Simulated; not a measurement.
## Geometry relaxation of C$_{3}$H$_{3}$F

The run: geometry relaxation of C$_{3}$H$_{3}$F. Method and program: RKS PBE-D4/def2-SVP.

Figures and captions count atoms from 1; the log counts them from 0 in places.

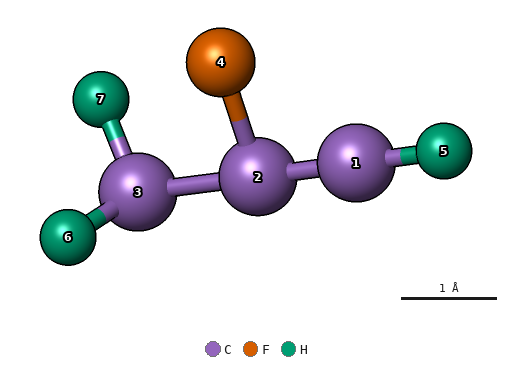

*The structure as given in the input (ball-and-stick view, seen at a tilt; atoms are numbered from 1 in the order of the input).*

Bond lengths as drawn: C–C 1.20 to 1.45 Å, C–F 1.35 Å and C–H 1.06 to 1.09 Å.

Key numbers:

- outcome: converged
- total energy: −5862.7449 eV
- mean-field energy: −5862.6515 eV
- dispersion energy: −0.0934 eV
- SCF solution under orbital rotations: stable
- largest force (length of the vector) at the end: 0.027 eV/Å
- dipole moment: 0.85 D
- hardware: 2 threads of Arm Neoverse V2, 23 GiB of memory available, shared host
- wall time: 15 s (CPU time 28 s)
- peak memory: 0.13 GiB

Input file:
```yaml
crystal:
  periodic: [false, false, false]
  atoms:
    - {symbol: C, position_ang: [-1.080201, 0.918207, -0.964266]}
    - {symbol: C, position_ang: [-0.314757, 0.287808, -0.290329]}
    - {symbol: C, position_ang: [0.626547, -0.458122, 0.524800]}
    - {symbol: F, position_ang: [0.163674, 1.454501, 0.191780]}
    - {symbol: H, position_ang: [-1.763189, 1.474174, -1.562553]}
    - {symbol: H, position_ang: [1.567029, -0.600211, -0.016260]}
    - {symbol: H, position_ang: [0.833646, 0.081141, 1.454181]}
basis:
  gaussian: {orbitals: def2-SVP}
hamiltonian: {xc: pbe, dispersion: d4}
relax: {f_tol: 0.03, max_steps: 250}
```

Launch command:
```bash
dft run in.yaml --threads 2 --pin off --events-out ev --progress --plain --max-ram 4352MiB
```

Log:
```
Functional definition: PBE
  name "PBE"
  cite "Perdew, Burke & Ernzerhof, Phys. Rev. Lett. 77, 3865 (1996) doi:10.1103/PhysRevLett.77.3865"
  parent pbe
  parameter kappa = 0.804
  parameter beta = 0.06672455060314922
  exchange = pbe_x(kappa = kappa, mu = beta*pi^2/3)
  correlation = pbe_c(beta = beta)
796 factors; their error is unknown
mean field evaluation 1: about -5846.8802 eV, gradient 5.8e1 eV
mean field evaluation 2: about -5812.0499 eV, gradient 1.1e2 eV
mean field evaluation 4: about -5842.4945 eV, gradient 6.0e1 eV
mean field evaluation 8: about -5856.4876 eV, gradient 1.1e0 eV
mean field evaluation 16: about -5856.4533 eV, gradient 2.5e-2 eV
mean field -5856.45327697 eV, -215.2206882821 hartree, gradient 3.0e-5 eV, S^2 0.000000; 1 other end points of the search recorded, 0 dependent functions left out
the calculation of the forces begins
reference -5856.45330156 eV, -215.2206891859 hartree; 15, 15 occupied and 56, 56 virtual orbitals, 796 factors
relax step   1: F+E_penalty+E_count = -5856.55041228 eV  Δ(F+E_penalty+E_count) = +0.000e0 eV  max|allowed force component| = 8.258e0 eV/Å  Δτ_max = 0.0000 Å  (68 SCF iters, accepted)
these checks for a lower state are left out or cut short: starts, cluster_reference, orbital_swaps, neighbouring_geometries, increment
796 factors; their error is unknown
mean field evaluation 32: about -5858.4348 eV, gradient 4.8e-1 eV
mean field -5858.40211979 eV, -215.2923069345 hartree, gradient 1.4e-5 eV, S^2 0.000000; 1 other end points of the search recorded, 0 dependent functions left out
[... from here on the field's lines of each further geometry are left out, up to the last ...]
relax step   2: F+E_penalty+E_count = -5858.49806694 eV  Δ(F+E_penalty+E_count) = -1.948e0 eV  max|allowed force component| = 3.824e0 eV/Å  Δτ_max = 0.1973 Å  (76 SCF iters, accepted)
relax step   3: F+E_penalty+E_count = -5859.31900569 eV  Δ(F+E_penalty+E_count) = -8.209e-1 eV  max|allowed force component| = 1.691e0 eV/Å  Δτ_max = 0.1947 Å  (72 SCF iters, accepted)
relax step   4: F+E_penalty+E_count = -5859.83027455 eV  Δ(F+E_penalty+E_count) = -5.113e-1 eV  max|allowed force component| = 2.240e0 eV/Å  Δτ_max = 0.1949 Å  (74 SCF iters, accepted)
relax step   5: F+E_penalty+E_count = -5860.32377871 eV  Δ(F+E_penalty+E_count) = -4.935e-1 eV  max|allowed force component| = 2.391e0 eV/Å  Δτ_max = 0.2000 Å  (73 SCF iters, accepted)
relax step   6: F+E_penalty+E_count = -5860.89022908 eV  Δ(F+E_penalty+E_count) = -5.665e-1 eV  max|allowed force component| = 1.340e0 eV/Å  Δτ_max = 0.1940 Å  (93 SCF iters, accepted)
relax step   7: F+E_penalty+E_count = -5861.30414097 eV  Δ(F+E_penalty+E_count) = -4.139e-1 eV  max|allowed force component| = 2.110e0 eV/Å  Δτ_max = 0.1955 Å  (53 SCF iters, accepted)
relax step   8: F+E_penalty+E_count = -5861.91907331 eV  Δ(F+E_penalty+E_count) = -6.149e-1 eV  max|allowed force component| = 1.975e0 eV/Å  Δτ_max = 0.1907 Å  (36 SCF iters, accepted)
relax step   9: F+E_penalty+E_count = -5862.68069728 eV  Δ(F+E_penalty+E_count) = -7.616e-1 eV  max|allowed force component| = 6.804e-1 eV/Å  Δτ_max = 0.1948 Å  (35 SCF iters, accepted)
relax step  10: F+E_penalty+E_count = -5862.48375141 eV  Δ(F+E_penalty+E_count) = +1.969e-1 eV  max|allowed force component| = 3.725e0 eV/Å  Δτ_max = 0.1439 Å  (38 SCF iters, rejected (line search))
relax step  11: F+E_penalty+E_count = -5862.73376275 eV  Δ(F+E_penalty+E_count) = -5.307e-2 eV  max|allowed force component| = 6.414e-1 eV/Å  Δτ_max = 0.0711 Å  (29 SCF iters, accepted)
relax step  12: F+E_penalty+E_count = -5862.73564812 eV  Δ(F+E_penalty+E_count) = -1.885e-3 eV  max|allowed force component| = 6.639e-1 eV/Å  Δτ_max = 0.0325 Å  (30 SCF iters, accepted)
relax step  13: F+E_penalty+E_count = -5862.74300800 eV  Δ(F+E_penalty+E_count) = -7.360e-3 eV  max|allowed force component| = 1.968e-1 eV/Å  Δτ_max = 0.0255 Å  (30 SCF iters, accepted)
relax step  14: F+E_penalty+E_count = -5862.74469106 eV  Δ(F+E_penalty+E_count) = -1.683e-3 eV  max|allowed force component| = 3.828e-2 eV/Å  Δτ_max = 0.0119 Å  (31 SCF iters, accepted)
relax step  15: F+E_penalty+E_count = -5862.74485665 eV  Δ(F+E_penalty+E_count) = -1.656e-4 eV  max|allowed force component| = 3.260e-2 eV/Å  Δτ_max = 0.0034 Å  (31 SCF iters, accepted)
the calculation of the forces begins
reference -5862.65150716 eV, -215.4484690400 hartree; 15, 15 occupied and 56, 56 virtual orbitals, 796 factors
relax step  16: F+E_penalty+E_count = -5862.74488768 eV  Δ(F+E_penalty+E_count) = -3.103e-5 eV  max|allowed force component| = 2.347e-2 eV/Å  Δτ_max = 0.0020 Å  (31 SCF iters, accepted)
796 factors; their error is unknown
mean field evaluation 192: about -5861.1111 eV, gradient 2.7e1 eV
```

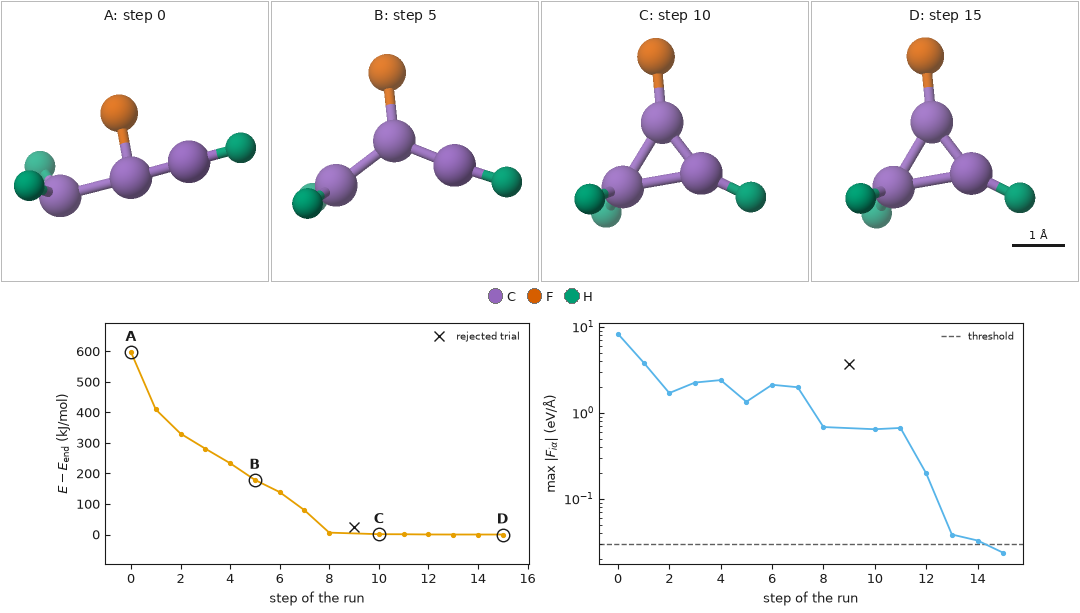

*Frames of the relaxation (ball-and-stick view, seen at a tilt) above the curves, on which the letters mark them (the first geometry is step 0 here and step 1 in the log).*

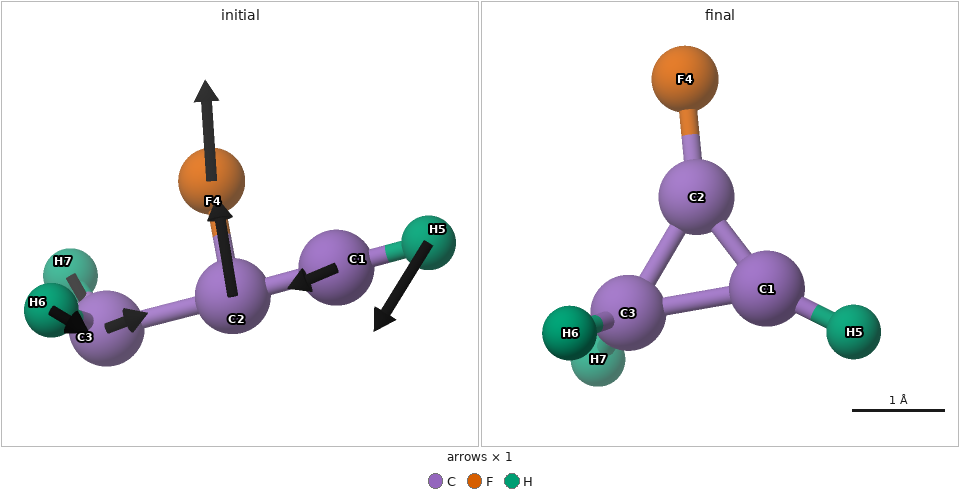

*Before (left) and after (right) the relaxation, at one scale (ball-and-stick view, seen at a tilt). The black arrows give the displacements, at true length.*

The largest move after the best rigid fit is that of H5, 1.15 Å. Largest moves by element: H 1.15 Å, F 1.12 Å, C 1.12 Å. Among the contacts that change: C1–C3 2.650 → 1.560 Å, C1–C2 1.199 → 1.302 Å, C2–F4 1.350 → 1.320 Å, C1–H5 1.065 → 1.092 Å. New bonds form: C1–C3 (2.65 → 1.56 Å). Among the angles that change: C1–C2–C3 179.1° → 67.9°, C1–C2–F4 88.4° → 148.5°, C3–C2–F4 90.8° → 143.5°. Over 15 geometry steps the energy falls by 597.7 kJ/mol. The largest force component goes from 8.3 to 0.023 eV/Å. The line search rejected the trial step at point 9 (counted from 0) and went back. (Atoms are counted from 1 in the order of the input.)

```
mean field -5862.65148496 eV, -215.4484682246 hartree, gradient 2.1e-5 eV, S^2 0.000000; 1 other end points of the search recorded, 0 dependent functions left out
the calculation of the forces begins
reference -5862.65150716 eV, -215.4484690400 hartree; 15, 15 occupied and 56, 56 virtual orbitals, 796 factors
Total energy: -5862.74490987 eV, -215.4519015263 hartree
Atom 0 at    -0.740806     0.545879    -0.645872 Å, force     0.010373     0.017451     0.010279 eV/Å
Atom 1 at     0.144361     1.273588    -0.026868 Å, force    -0.010234    -0.023472    -0.008688 eV/Å
Atom 2 at     0.361650    -0.171913     0.192468 Å, force     0.002788    -0.001481     0.006597 eV/Å
Atom 3 at     0.610092     2.473342     0.265411 Å, force    -0.003938    -0.003780    -0.002300 eV/Å
Atom 4 at    -1.615995     0.380270    -1.278316 Å, force     0.004131     0.000769    -0.000044 eV/Å
Atom 5 at     1.185255    -0.703042    -0.332169 Å, force    -0.006161     0.005322     0.001548 eV/Å
Atom 6 at     0.088192    -0.640626     1.162698 Å, force     0.003041     0.005191    -0.007393 eV/Å
Dipole moment:    -0.104055    -0.124381    -0.070601 e Å
```

Trajectory as extended XYZ (Å, eV, eV/Å), 16 frames, from step=1 to step=16:
```
7
Properties=species:S:1:pos:R:3:forces:R:3 step=1 energy=-5856.55041
C    -1.0802    0.9182   -0.9643   -8.2581   2.5215  -7.1868
C    -0.3148    0.2878   -0.2903    6.2125  -7.2654   5.9886
C     0.6265   -0.4581    0.5248    0.0137  -2.2814  -1.5185
F     0.1637    1.4545    0.1918    2.9660   8.1312   2.8159
H    -1.7632    1.4742   -1.5626   -0.4465   0.0909  -0.5421
H     1.5670   -0.6002   -0.0163    0.1531  -0.8120  -0.2919
H     0.8336    0.0811    1.4542   -0.6408  -0.3848   0.7349
7
Properties=species:S:1:pos:R:3:forces:R:3 step=2 energy=-5858.49807
C    -1.1320    0.9407   -0.9916   -1.5132  -1.6339  -1.0885
C    -0.2533    0.3583   -0.2400    1.2809  -0.7745   1.0633
C     0.6754   -0.4546    0.5036   -0.5744  -0.1338  -0.9795
F     0.2041    1.6476    0.1915    1.4758   3.8241   1.4432
H    -1.8635    1.4128   -1.6298   -0.1160  -0.1677  -0.2410
H     1.6096   -0.7044   -0.0313   -0.2523  -0.5024   0.0408
H     0.7925   -0.0430    1.5350   -0.3008  -0.6118  -0.2383
7
Properties=species:S:1:pos:R:3:forces:R:3 step=3 energy=-5859.31901
C    -1.1457    0.9138   -0.9938    0.4845  -1.6910   0.4280
C    -0.1920    0.4503   -0.2094   -0.3519   1.1615  -0.3764
C     0.6837   -0.4270    0.4700   -0.2740   0.4531  -0.3451
F     0.2376    1.8349    0.2333    0.5842   1.3279   0.6073
H    -1.9037    1.3186   -1.6638    0.1104  -0.3143   0.0388
H     1.5920   -0.7925   -0.0501   -0.4159  -0.3094   0.0914
H     0.7609   -0.1406    1.5512   -0.1374  -0.6278  -0.4440
7
Properties=species:S:1:pos:R:3:forces:R:3 step=4 energy=-5859.83028
C    -1.1380    0.8742   -0.9914    1.1361  -1.1280   0.7531
C    -0.1338    0.5794   -0.1883   -1.0660   2.2397  -0.8202
C     0.6984   -0.3472    0.4353    0.4396  -0.1933   0.5201
F     0.2713    2.0197    0.2851    0.1440  -0.2895   0.0959
H    -1.9237    1.1877   -1.6851    0.1965  -0.3760   0.2058
H     1.5309   -0.8891   -0.0842   -0.7238   0.1425   0.1766
H     0.7277   -0.2672    1.5660   -0.1264  -0.3953  -0.9313
7
Properties=species:S:1:pos:R:3:forces:R:3 step=5 energy=-5860.32378
C    -1.0725    0.8582   -0.9686    0.3816  -0.9461   0.1249
C    -0.0416    0.7544   -0.1781   -0.3433   2.3909   0.2207
C     0.6648   -0.3116    0.4036    0.3418   0.0427   0.2498
F     0.3156    2.1491    0.3183    0.2393  -1.1292  -0.1441
H    -1.9206    0.9930   -1.6400    0.1646  -0.2880   0.1260
H     1.4438   -0.9122   -0.1200   -0.5512   0.1679  -0.0205
H     0.6434   -0.3734    1.5222   -0.2328  -0.2383  -0.5568
7
Properties=species:S:1:pos:R:3:forces:R:3 step=6 energy=-5860.89023
C    -1.0264    0.8163   -0.9440    0.8934  -0.7692   0.6949
C     0.0012    0.9356   -0.1239   -0.2705   1.3396  -0.3803
C     0.6464   -0.2400    0.3818   -0.4736   0.1095   0.2153
F     0.4171    2.2082    0.3431   -0.0383  -0.7587  -0.1768
H    -1.9006    0.8014   -1.6172    0.5252  -0.2226   0.4838
H     1.3488   -0.8913   -0.1818   -0.3980   0.3242  -0.1349
H     0.5464   -0.4727    1.4794   -0.2382  -0.0227  -0.7020
7
Properties=species:S:1:pos:R:3:forces:R:3 step=7 energy=-5861.30414
C    -0.9465    0.7526   -0.9001    2.1099  -0.4565   1.5547
C     0.0928    1.0918   -0.1210   -1.7632  -1.5435  -0.8332
C     0.5924   -0.2017    0.3550   -1.0257   0.6544  -0.5663
F     0.4697    2.2690    0.3626    0.4595   0.8946   0.1239
H    -1.8518    0.6334   -1.5300    0.6680  -0.0488   0.5499
H     1.2582   -0.8504   -0.2490   -0.1911   0.2860  -0.0382
H     0.4180   -0.5371    1.4199   -0.2573   0.2138  -0.7909
7
Properties=species:S:1:pos:R:3:forces:R:3 step=8 energy=-5861.91907
C    -0.8540    0.6654   -0.8202    1.9747  -0.4562   1.9696
C     0.1046    1.1754   -0.0519   -0.8984  -0.8251  -1.1483
C     0.5144   -0.1840    0.3017   -1.5804   0.7026  -0.7051
F     0.5446    2.3715    0.3363    0.1100   0.2196   0.0067
H    -1.7530    0.4980   -1.4389    0.4518   0.0475   0.4095
H     1.1914   -0.7966   -0.3210    0.1290   0.2744   0.0860
H     0.2848   -0.5722    1.3312   -0.1866   0.0372  -0.6184
7
Properties=species:S:1:pos:R:3:forces:R:3 step=9 energy=-5862.68070
C    -0.7431    0.5659   -0.7083   -0.2073  -0.6804   0.3205
C     0.1479    1.2486   -0.0540    0.0952   0.5363   0.1556
C     0.3666   -0.1672    0.2049   -0.0226  -0.3898  -0.3555
F     0.5989    2.4337    0.3135    0.0429   0.1530  -0.1103
H    -1.6604    0.3944   -1.3023    0.4507   0.1130   0.2453
H     1.1825   -0.7131   -0.3333   -0.1588   0.1325   0.2186
H     0.1403   -0.6049    1.2168   -0.2000   0.1353  -0.4742
7
Properties=species:S:1:pos:R:3:forces:R:3 step=10 energy=-5862.48375 accepted=F
C    -0.7197    0.4503   -0.6259    0.8740   3.7253   0.4209
C     0.1580    1.2932   -0.0212   -2.1046  -2.8995  -1.3813
C     0.3388   -0.2062    0.1751    1.2213   0.2431   0.9255
F     0.5819    2.5083    0.2304    0.0914   0.0050   0.1094
H    -1.6075    0.4606   -1.2560   -0.1914  -0.5734  -0.1574
H     1.2043   -0.6917   -0.3179    0.0334  -0.3026  -0.0583
H     0.0769   -0.6570    1.1529    0.0758  -0.1980   0.1412
7
Properties=species:S:1:pos:R:3:forces:R:3 step=11 energy=-5862.73376
C    -0.7325    0.5474   -0.6650   -0.4472  -0.5392  -0.2191
C     0.1434    1.2642   -0.0454    0.6414   0.3846   0.4807
C     0.3752   -0.1753    0.1941   -0.2790   0.0900  -0.0837
F     0.5897    2.4653    0.2738    0.0109   0.0319  -0.0373
H    -1.6326    0.4055   -1.2695    0.0655  -0.0644  -0.0008
H     1.1961   -0.7168   -0.3219    0.0005   0.0420  -0.0193
H     0.0934   -0.6327    1.1712    0.0078   0.0552  -0.1205
7
Properties=species:S:1:pos:R:3:forces:R:3 step=12 energy=-5862.73565
C    -0.7386    0.5344   -0.6489    0.4350   0.6639   0.2688
C     0.1513    1.2746   -0.0253   -0.5614  -0.1728  -0.4414
C     0.3622   -0.1673    0.1851    0.0844  -0.2492   0.1839
F     0.6163    2.4762    0.2714   -0.0584  -0.1358  -0.0225
H    -1.6239    0.3742   -1.2683    0.0111  -0.0217  -0.0233
H     1.1909   -0.7003   -0.3270    0.0240  -0.0308  -0.0383
H     0.0747   -0.6342    1.1504    0.0654  -0.0535   0.0728
7
Properties=species:S:1:pos:R:3:forces:R:3 step=13 energy=-5862.74301
C    -0.7436    0.5480   -0.6482   -0.0529  -0.0810  -0.0140
C     0.1382    1.2771   -0.0288    0.1852  -0.1968   0.0986
C     0.3591   -0.1725    0.1898   -0.0363   0.1755   0.0105
F     0.6169    2.4674    0.2735   -0.0444   0.0790  -0.0369
H    -1.6155    0.3740   -1.2822   -0.0174   0.0256  -0.0079
H     1.1830   -0.7034   -0.3330    0.0037   0.0146  -0.0241
H     0.0946   -0.6330    1.1662   -0.0379  -0.0168  -0.0262
7
Properties=species:S:1:pos:R:3:forces:R:3 step=14 energy=-5862.74469
C    -0.7407    0.5454   -0.6470   -0.0040   0.0191   0.0027
C     0.1436    1.2742   -0.0284    0.0244  -0.0369   0.0208
C     0.3630   -0.1699    0.1930   -0.0383  -0.0193  -0.0115
F     0.6129    2.4710    0.2677   -0.0176   0.0261  -0.0131
H    -1.6173    0.3775   -1.2771    0.0104   0.0050  -0.0007
H     1.1854   -0.7011   -0.3325    0.0074  -0.0024   0.0041
H     0.0858   -0.6395    1.1617    0.0176   0.0084  -0.0023
7
Properties=species:S:1:pos:R:3:forces:R:3 step=15 energy=-5862.74486
C    -0.7408    0.5448   -0.6464    0.0019   0.0326   0.0077
C     0.1438    1.2729   -0.0273    0.0004  -0.0097  -0.0047
C     0.3616   -0.1717    0.1923    0.0022  -0.0091   0.0080
F     0.6110    2.4717    0.2661   -0.0098   0.0033  -0.0056
H    -1.6166    0.3807   -1.2781    0.0001  -0.0054  -0.0050
H     1.1857   -0.7015   -0.3319    0.0027  -0.0068  -0.0025
H     0.0881   -0.6393    1.1626    0.0025  -0.0050   0.0020
7
Properties=species:S:1:pos:R:3:forces:R:3 step=16 energy=-5862.74489
C    -0.7408    0.5459   -0.6459    0.0104   0.0175   0.0103
C     0.1444    1.2736   -0.0269   -0.0102  -0.0235  -0.0087
C     0.3617   -0.1719    0.1925    0.0028  -0.0015   0.0066
F     0.6101    2.4733    0.2654   -0.0039  -0.0038  -0.0023
H    -1.6160    0.3803   -1.2783    0.0041   0.0008   0.0000
H     1.1853   -0.7030   -0.3322   -0.0062   0.0053   0.0015
H     0.0882   -0.6406    1.1627    0.0030   0.0052  -0.0074
```

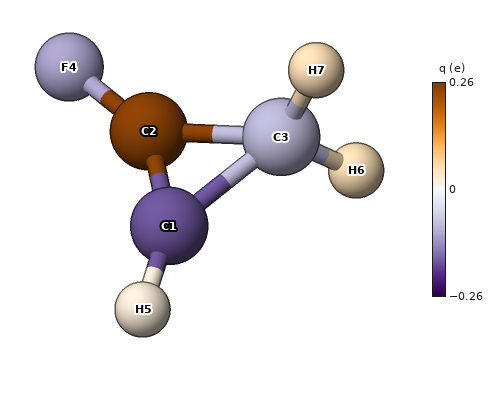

*Mulliken charges, as the colour of each atom (ball-and-stick view, seen at a tilt; atoms are numbered from 1 in the order of the input).*

By element: C −0.17 to +0.25, F −0.11 and H +0.02 to +0.05 e.
